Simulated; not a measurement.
# Structure of CO₂

CO₂ (space group I4̄2d, No. 122), a = 3.936 Å and c = 5.973 Å. This is the relaxed structure, by PBE with D3(BJ) dispersion.

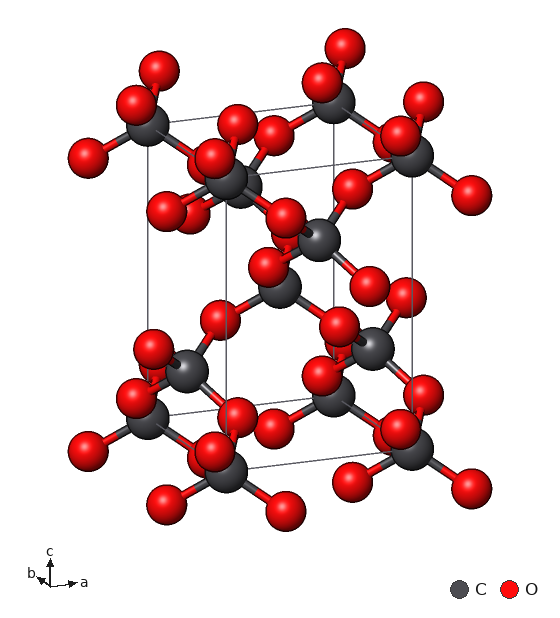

Thin lines mark the conventional cell. Atoms beyond the cell are drawn where they complete the neighbours of those inside.

**How many O atoms surround each C, and how are they arranged?** Four O, at the corners of a tetrahedron, 1.40 Å away.

**And seen from O: to which atoms is it bound?** To two C.

**Which formula do these two numbers give?** Each C has 4 bonds to O and each O has 2 to C, so there are 4/2 = 2 O for each C: CO₂.

Measured cost: 7.2 s on 8 threads of Arm Neoverse V1, shared host (cell relaxation, PBE+D3(BJ), CO2, 6 atoms, k-mesh 8×8×8, cutoff 420 eV).
